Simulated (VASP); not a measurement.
# Electron bands of ZnS, by element

Sphalerite (ZnS), cubic, space group F4̄3m (No. 216), with a = 5.409 Å. An r²SCAN calculation by VASP (a plane-wave cutoff of 350 eV and 8 × 8 × 8 k-points). The size of the dots shows how much of each state lies on each element, as shares of the weight projected on atoms.

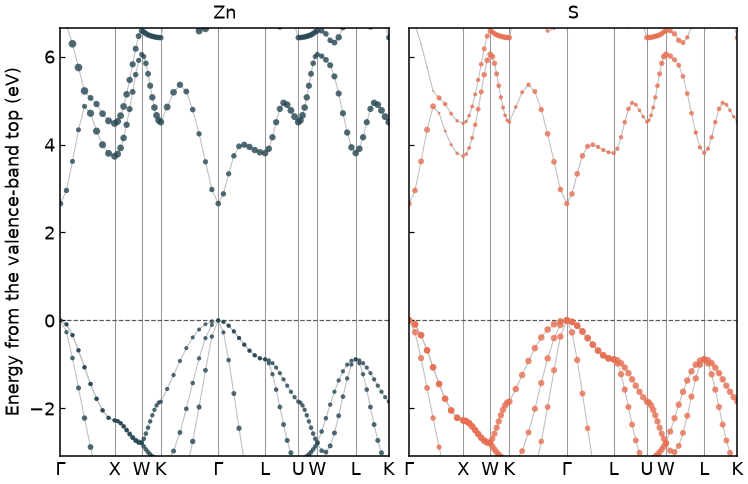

At the valence-band top, at Γ, 74 % of the weight lies on S and 26 % on Zn. At the conduction-band bottom, at Γ, 52 % of the weight lies on Zn and 48 % on S. Both band edges lie at Γ on this path. The gap is 2.66 eV and direct on this path, to within 0.01 eV.

Measured cost: 13 s on 4 MPI ranks of Intel Xeon 6975P-C (Granite Rapids), shared host (VASP, SCF and bands, r2SCAN, ZnS, 2 atoms, k-mesh 8×8×8, cutoff 350 eV).
